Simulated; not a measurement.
# Angle-resolved view of monolayer TeO3

How far below the vacuum do the levels of monolayer TeO3 lie, and where along the normal do they sit?

Calculated with an electronic-structure code; DFT, r2SCAN, plane-wave PAW, default files, scalar-relativistic, in the first sound run; inputs show where later runs differ.

## (1) The starting structure

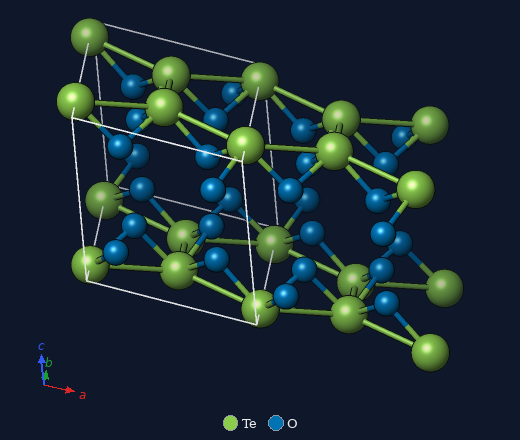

Start, viewed slightly off an axis; tellurium green, oxygen blue. 2×1×1 cells are drawn. This picture shows the conventional cell, with its axes. Some periodic images of atoms are drawn too.

## (2) The crystal that the slab is cut from

The crystal itself, as given and without relaxation, is the reference for what the surface changes.

input.yaml reads:

```yaml
crystal:
  lattice:
    - [2.5845838853, -4.47419041, 0.0]
    - [2.5845838853, 4.47419041, 0.0]
    - [-1.6379982118, 0.0, 4.8020633169]
  atoms:
    - { symbol: Te, position: [0.83354885, 0.16645115, 0.0] }
    - { symbol: Te, position: [0.16645115, 0.83354885, 0.0] }
    - { symbol: O, position: [0.80874248, 0.80874248, 0.7743616] }
    - { symbol: O, position: [0.57090943, 0.94969508, 0.22415717] }
    - { symbol: O, position: [0.42909057, 0.05030492, 0.77584283] }
    - { symbol: O, position: [0.94969508, 0.57090943, 0.22415717] }
    - { symbol: O, position: [0.19125752, 0.19125752, 0.2256384] }
    - { symbol: O, position: [0.05030492, 0.42909057, 0.77584283] }
kpoints:
  mp_grid: { grid: [6, 6, 6] }
scf:
  occupations: { method: fermi_dirac, width: 0.02 }
  n_extra_bands: 12
hamiltonian:
  xc: r2scan
  pseudopotentials: { kind: paw }
output:
  forces: true
  stress: true
  efg: { contact_densities: true }
  dos:
    projected: true
    de: 0.05
    e_range: [-30, 12]
    nscf_kmesh: { grid: [10, 10, 8] }
```

Run with:

```
> dft run input.yaml --threads 4 --pin off --max-ram 8192MiB --backend cpu --events-out ev --progress --plain --runs-dir out
```

Numbers of over 12 decimals in the logs are rounded to 6 here.

What it wrote:

```text
scf.n_extra_bands = 12 over 34 filled bands (N_el = 68.0): the run solves 46 bands
Te: output.efg is read without spin–orbit coupling, which moves field gradients at and beside such atoms by some per cent and up to a factor of two; PAW files take it under magnetization.noncollinear and magnetization.spin_orbit
Engine: dft, aarch64-unknown-linux-gnu
Pseudopotentials: kind: paw
Pseudopotential: Te, paw, valence charge 16, recommended cutoff 500 eV (meta_gga), Te.paw
Pseudopotential: O, paw, valence charge 6, recommended cutoff 500 eV (meta_gga), O.paw
Functional definition: r2SCAN
  parameter k0 = 0.174
  parameter k1 = 0.065
  parameter a1 = 4.9479
  exchange = r2scan_x(k0 = k0, k1 = k1, a1 = a1)
  correlation = r2scan_c
Crystal: 8 atoms, lattice volume = 111.061 Å³
Basis set: ecut = 500 eV, 2805 PW (Γ), exchange–correlation on 160×160×160 points (64 copies of the dense FFT grid, shifted against one another)
Bands: 46, of which v1, the nominal top of the filled ones, is band 34 counted from 1 (33 counted from 0)
Symmetry: 4 space group operations
Space group: C2/m (ITA 12), of the structure as read, at distance tolerance 4.8e-5 Å
k-points: 68 of 216
Non-local potential: Te, projectors of the file, l = 0: 2, l = 1: 2, l = 2: 2, l = 3: 2
Non-local potential: O, projectors of the file, l = 0: 2, l = 1: 2, l = 2: 1
PAW form: soft (Blöchl's): semilocal exchange-correlation on the pseudo side does not see the compensation charge
PAW frozen core: Te, regenerated for the run's functional (the file was generated under x = pbe(κ = 0.804, μ = 0.219515), c = pbe(β = 0.066725))
PAW frozen core: O, regenerated for the run's functional (the file was generated under x = pbe(κ = 0.804, μ = 0.219515), c = pbe(β = 0.066725))
PAW one-centre angular grid: Te, 590 points (default); XC on 160 Gauss nodes
PAW one-centre angular grid: O, 302 points (default); XC on 160 Gauss nodes
Initial density: superposition of atomic densities (neutral atoms: chi_scale 0, normalization atom), corrected by the library's trained network
Initial wavefunctions: pseudopotential atomic-orbital guess
Functional: x = r2scan, c = r2scan; τ floored in thin density (d = 2e-4 eV/Å³)
SCF iter   1: F=—  HF=-17392.486206 eV  |F-HF|=—  |Δ(HF+E_count)|=         —  Δρ=1.05e-2  dr2=1.64e-1  dr2_τ=4.93e-1  ethr=1.77e-3  ⟨swp⟩=6.9  Hψ=14558  notcnv=0  defer=100
preconditioner: auto → Resta (q_TF=auto, 2.514 Å⁻¹)  ε∞=3.0  [insulator: Δε(μ)=3.013 eV  Ē_g=17.268 eV  σ=0.020 eV  W_gap=1.00  n_scr=26 (ndim 8)  ℏωp=24.4 eV  f_vac=0.187  D(μ)=0.00/eV (n_scr^D=0)  ε∞_Penn≈3.0]
SCF iter   2: F=—  HF=-17392.609127 eV  |F-HF|=—  |Δ(HF+E_count)|=   1.23e-1  Δρ=5.59e-3  dr2=2.39e-2  dr2_τ=3.24e-3  ethr=2.41e-4  ⟨swp⟩=2.8  Hψ=6167  notcnv=0  defer=266
SCF iter   3: F=—  HF=-17392.608769 eV  |F-HF|=—  |Δ(HF+E_count)|=   3.58e-4  Δρ=1.79e-3  dr2=3.41e-3  dr2_τ=2.57e-4  ethr=3.52e-5  ⟨swp⟩=2.9  Hψ=4767  notcnv=0  defer=266
SCF iter   4: F=—  HF=-17392.608609 eV  |F-HF|=—  |Δ(HF+E_count)|=   1.60e-4  Δρ=2.90e-4  dr2=6.41e-5  dr2_τ=7.13e-6  ethr=5.02e-6  ⟨swp⟩=2.0  Hψ=4572  notcnv=0  defer=266
SCF iter   5: F=—  HF=-17392.608646 eV  |F-HF|=—  |Δ(HF+E_count)|=   3.71e-5  Δρ=8.25e-5  dr2=9.39e-6  dr2_τ=5.62e-7  ethr=9.43e-8  ⟨swp⟩=2.1  Hψ=4512  notcnv=0  defer=266
SCF iter   6: F=—  HF=-17392.608649 eV  |F-HF|=—  |Δ(HF+E_count)|=   3.42e-6  Δρ=6.21e-5  dr2=3.42e-6  dr2_τ=4.31e-7  ethr=1.38e-8  ⟨swp⟩=2.0  Hψ=4434  notcnv=0  defer=266
SCF iter   7: F=—  HF=-17392.608649 eV  |F-HF|=—  |Δ(HF+E_count)|=   6.71e-7  Δρ=1.41e-5  dr2=2.27e-7  dr2_τ=1.54e-8  ethr=5.04e-9  ⟨swp⟩=2.0  Hψ=3954  notcnv=0  defer=266
SCF iter   8: F=-17392.608649 eV  HF=-17392.608649 eV  |F-HF|=1.09e-8  |Δ(HF+E_count)|=   6.93e-8  Δρ=3.47e-6  dr2=1.52e-8  dr2_τ=1.08e-9  ethr=1.47e-10  ⟨swp⟩=12.7  Hψ=15247  notcnv=0
SCF 1 converged in 8 iterations: F = -17392.608649 eV  dr2 = 1.52e-8
  greatest PAW one-centre occupation: 0.998 electrons in one spin orbital (limit 2), on the Te atom at site 1 (counted from 0), in its partial waves of l = 2
NSCF: frozen V_eff on 227 k-points
SCF converged after 8 iterations
Free energy (F): -17392.608649 eV
Harris-Foulkes:  -17392.608649 eV  (|F-HF|=1.09e-8)
Internal energy: -17392.608649 eV  (E = F + TS)
E sigma→0 (E₀):  -17392.608649 eV
Fermi energy:    6.112883 eV
--- Per-component energies (eV) ---
  E_band       = -780.892401
  E_kinetic    = 1426.140071
  E_local      = -6064.180061  (includes V_loc(G=0)·N_el)
  E_nonlocal   = -333.024099
  E_hartree    = 3005.781335
  E_xc         = -667.836694
  E_vxc        = -855.991056  (∫ρ·V_xc dr)
  E_paw        = -10344.290324  (= ΣΔE_a)
  E_vpaw       = -1020.986997  (= ΣTr[D̂ρ^β])
  E_aug_tail   = 0.006012  (compensation charges beyond the density's cutoff)
  E_vtau       = 55.576777  (kinetic-family band-sum trace: ∫τ·v_τ [+ j·A + Jᵃ·Aᵃ] dr)
  E_ewald      = -4415.582956
  E_core_change = 0.378065  (= ΣΔE_core)
  E_smearing   = -0.000000  (= −TS)
  E_closure    = 0.000000  (closes the sum)
  Σ components = -17392.608649   (vs F -17392.608649, Δ=0.00e0)
--- Forces (eV/Å), atoms counted from 1 ---
  atom   1  Te     0.00000000     0.01052842     0.00000000
  atom   2  Te     0.00000000    -0.01052842     0.00000000
  atom   3  O     -0.04207174     0.00000000    -0.04710842
  atom   4  O     -0.01425767    -0.02936452     0.04451356
  atom   5  O      0.01425767     0.02936452    -0.04451356
  atom   6  O     -0.01425767     0.02936452     0.04451356
  atom   7  O      0.04207174     0.00000000     0.04710842
  atom   8  O      0.01425767    -0.02936452    -0.04451356
  max |Σ_I F_I| component: 6.94e-18 eV/Å
--- Stress (GPa, compression-positive) ---
        0.918968       0.000000      -0.031316
        0.000000       0.954726       0.000000
       -0.031321       0.000000       0.948024
  P = ⅓ Tr σ = 0.9406 GPa (9.406 kbar)
--- PAW observables at the nuclei: V_zz in 10²¹ V/m², potentials from the cell's mean, atoms counted from 1 ---
  atom   1  Te V_zz =    +5.716135   η = 0.0744   by run symmetry: allowed
            electrostatic potential = -8642.316026 V   contact ρ = 1467702.813478 e/Å³
  atom   2  Te V_zz =    +5.716135   η = 0.0744   by run symmetry: allowed
            electrostatic potential = -8642.316026 V   contact ρ = 1467702.813478 e/Å³
  atom   3  O  V_zz =   +12.657696   η = 0.8955   by run symmetry: allowed
            electrostatic potential = -622.125868 V   contact ρ = 2155.403905 e/Å³
  atom   4  O  V_zz =   +12.615451   η = 0.8989   by run symmetry: allowed
            electrostatic potential = -622.113047 V   contact ρ = 2155.299962 e/Å³
  atom   5  O  V_zz =   +12.615451   η = 0.8989   by run symmetry: allowed
            electrostatic potential = -622.113047 V   contact ρ = 2155.299962 e/Å³
  atom   6  O  V_zz =   +12.615451   η = 0.8989   by run symmetry: allowed
            electrostatic potential = -622.113047 V   contact ρ = 2155.299962 e/Å³
  atom   7  O  V_zz =   +12.657696   η = 0.8955   by run symmetry: allowed
            electrostatic potential = -622.125868 V   contact ρ = 2155.403905 e/Å³
  atom   8  O  V_zz =   +12.615451   η = 0.8989   by run symmetry: allowed
            electrostatic potential = -622.113047 V   contact ρ = 2155.299962 e/Å³
--- Band table (eV; the first three rows and the last of 68) ---
  k-point 0: bands = [... 30 lower, 4.1634, 4.1861, 4.2692, 4.3673, 7.5528, 10.4361, 11.7926, 14.4320, ... 8 higher]
  k-point 1: bands = [... 30 lower, 4.1750, 4.1879, 4.2515, 4.2647, 7.7780, 10.4319, 11.7791, 14.4897, ... 8 higher]
  k-point 2: bands = [... 30 lower, 4.1365, 4.2110, 4.2683, 4.2717, 8.1674, 10.4444, 11.7507, 14.4506, ... 8 higher]
  k-point 67: bands = [... 30 lower, 4.0595, 4.0746, 4.2437, 4.3406, 9.4331, 10.0067, 12.7497, 13.4733, ... 8 higher]
```

Wall time 35 s (4 threads of Arm Neoverse V1, shared host); peak memory 1.1 GiB.

Reading the cycles: dr2 is the Hartree energy of the density residual (eV), the measure of convergence; HF is the Harris–Foulkes estimate of the energy, which meets the free energy F at convergence.

Numbers from this step:

| Quantity | Value |
| --- | --- |
| free energy | -17392.6086 eV |
| Fermi energy | 6.113 eV |
| symmetry operations | 4 |
| pressure | 0.9406 GPa |
| gap on the k-mesh | 2.911 eV |
| zero of energy | valence-band maximum |
| share of occupied states in no projected shell | 0.013 of the occupied states in the window |

The DOS has structure finer than the step of the table below, so its rows give means over 2.5 eV, whole bins alone (the curve runs from -23.0 to 13.4 eV). Peaks (eV: height): total -18.79: 12.6, -17.09: 12.3, -1.09: 10.7, -0.39: 18.1; O 2p -4.49: 6.54, -3.79: 3.77, -1.09: 10.3, -0.39: 17.6; Te 5p -18.79: 3.01, 9.41: 3.73, 9.91: 3.37, 10.21: 3.15; O 2s -20.79: 1.83, -18.79: 9.04, -17.99: 4.44, -17.09: 11.7; Te 5s -20.79: 0.820, -9.89: 0.760, 4.71: 1.28, 5.41: 1.46.

Table of DOS by E, zero at the valence-band maximum; means over each step; values in states/eV/cell:

| E (eV) | total | O 2p | Te 5p | O 2s | Te 5s | Te 4d |
| --- | --- | --- | --- | --- | --- | --- |
| -20.0 | 1.92 | 0.104 | 0.306 | 1.23 | 0.265 | 0.00358 |
| -17.5 | 2.73 | 0.0393 | 0.306 | 2.35 | 0.00645 | 0.0167 |
| -15.0 | 0 | 0 | 0 | 0 | 0 | 0 |
| -12.5 | 0.115 | 0.0463 | 8.6e-4 | 0.00333 | 0.0635 | 4.3e-5 |
| -10.0 | 0.691 | 0.274 | 0.0208 | 0.0823 | 0.309 | 4.0e-4 |
| -7.5 | 0.939 | 0.415 | 0.0808 | 0.200 | 0.233 | 4.2e-4 |
| -5.0 | 3.68 | 2.53 | 0.771 | 0.315 | 0.00222 | 0.00408 |
| -2.5 | 3.28 | 3.00 | 0.116 | 0.0650 | 0.00483 | 0.0106 |
| 0.0 | 5.70 | 5.53 | 0.0238 | 0.0401 | 0.00243 | 0.00727 |
| 2.5 | 0.0944 | 0.0454 | 7.0e-4 | 0.00679 | 0.0380 | 2.3e-5 |
| 5.0 | 1.51 | 0.828 | 0.00548 | 0.0425 | 0.591 | 2.0e-4 |
| 7.5 | 1.13 | 0.189 | 0.735 | 0.139 | 0.00204 | 2.8e-4 |
| 10.0 | 3.06 | 0.818 | 1.84 | 0.170 | 0.00649 | 3.4e-4 |

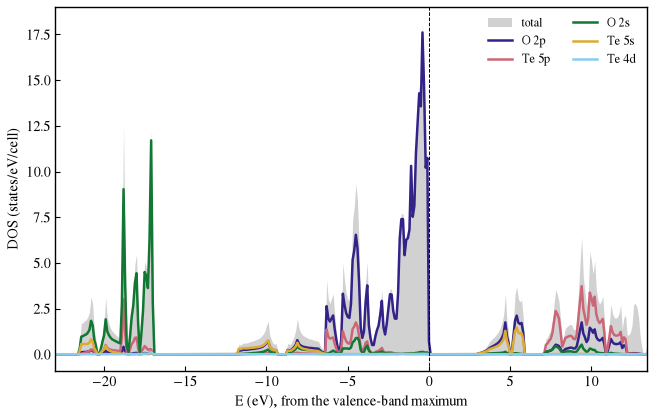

DOS against E.

The spectra weight each projected shell by its atomic cross section (Dirac–Hartree–Slater) and angular factor, for unpolarised light with the analyser at 54.7° from the beam. Broadening, on top of any smearing of the DOS itself: a Gaussian of 0.6 eV and a Lorentzian of 0.1 eV plus 0 times the binding energy (full widths), Fermi edge at 300 K. Curves are cut 10 eV under the photon energy, above any shell that the free atom's threshold puts out of reach, or at the lower edge of the window: 11.2 eV at 21.2 eV, 23 eV at 60 eV, 23 eV at 150 eV, 23 eV at 1486.7 eV and 23 eV at 5950 eV. Dipole terms alone, which is rough above 3 keV; no background, satellites or final-state effects.

How the area divides among the shells (%):

| shell | 21.2 eV | 60 eV | 150 eV | 1486.7 eV | 5950 eV |
| --- | --- | --- | --- | --- | --- |
| Te 5s | 0.1 | 0.5 | 1.3 | 11.5 | 29.6 |
| Te 5p | 4.2 | 0.6 | 1.1 | 14.8 | 25.7 |
| Te 4d | 0.0 | 0.9 | 0.1 | 3.1 | 1.6 |
| O 2s | 0.0 | 14.0 | 34.6 | 59.7 | 41.2 |
| O 2p | 95.8 | 84.0 | 62.8 | 10.9 | 1.9 |

Cross sections used, in Mb an electron:

| shell | 21.2 eV | 60 eV | 150 eV | 1486.7 eV | 5950 eV |
| --- | --- | --- | --- | --- | --- |
| Te 5s | 0.034 | 0.061 | 0.027 | 8.4e-4 | 6.2e-5 |
| Te 5p | 1.4 | 0.050 | 0.013 | 6.2e-4 | 3.1e-5 |
| Te 4d | - | 2.5 | 0.035 | 0.0049 | 7.3e-5 |
| O 2s | - | 0.41 | 0.15 | 9.4e-4 | 1.8e-5 |
| O 2p | 2.7 | 0.89 | 0.098 | 6.3e-5 | 3.1e-7 |

(Continued in part 2 of 5.)

[Logs are printed without paths, hosts, clocks, repeated set-up lines and the standing remarks that a program may print on its own settings, such as how far it seeks lower states.]

[Hosts, paths, dates, database ids (printed as entryN), source tags and the programs' standing remarks are cut or masked in the printed files.]

[Maps of the electrostatic potential energy from the program leave out the sawtooth potential of an applied field or a dipole correction, so their vacuum need not be flat; work functions include it.]
